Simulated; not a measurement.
# Magnetic order in a calculation of MnPd₃

MnPd₃, hexagonal, space group P6₃/mmc (No. 194). Collinear spins, PBEsol. Red arrows stand for moments up, blue ones for moments down; the arrows' direction in space is only a way to draw them. Other atoms are drawn small. Thin lines mark a cell that repeats in the calculation.

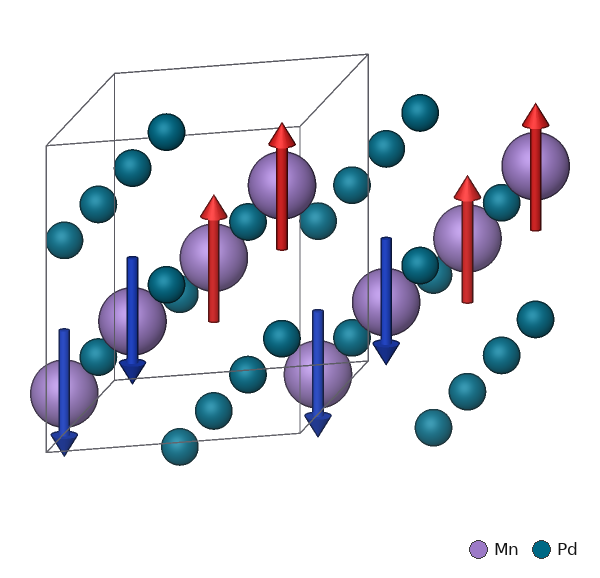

The Mn atoms carry 3.89 μB each, as the program attributes them to the atoms. Counted once each, as many moments point up as down, so the order is antiferromagnetic; the picture shows some atoms more than once. Seen from any one Mn atom, all six Mn at 3.91 Å are antiparallel; both Mn at 4.50 Å are parallel; all six Mn at 5.54 Å are parallel. Whether this order is the lowest in energy takes runs of other orders to tell.

Run time: 26 s on 4 threads of Intel Xeon Platinum 8559C (Emerald Rapids), shared host (SCF, PBEsol, spin-polarised, MnPd3, 8 atoms, k-mesh 8×8×8, cutoff 420 eV).
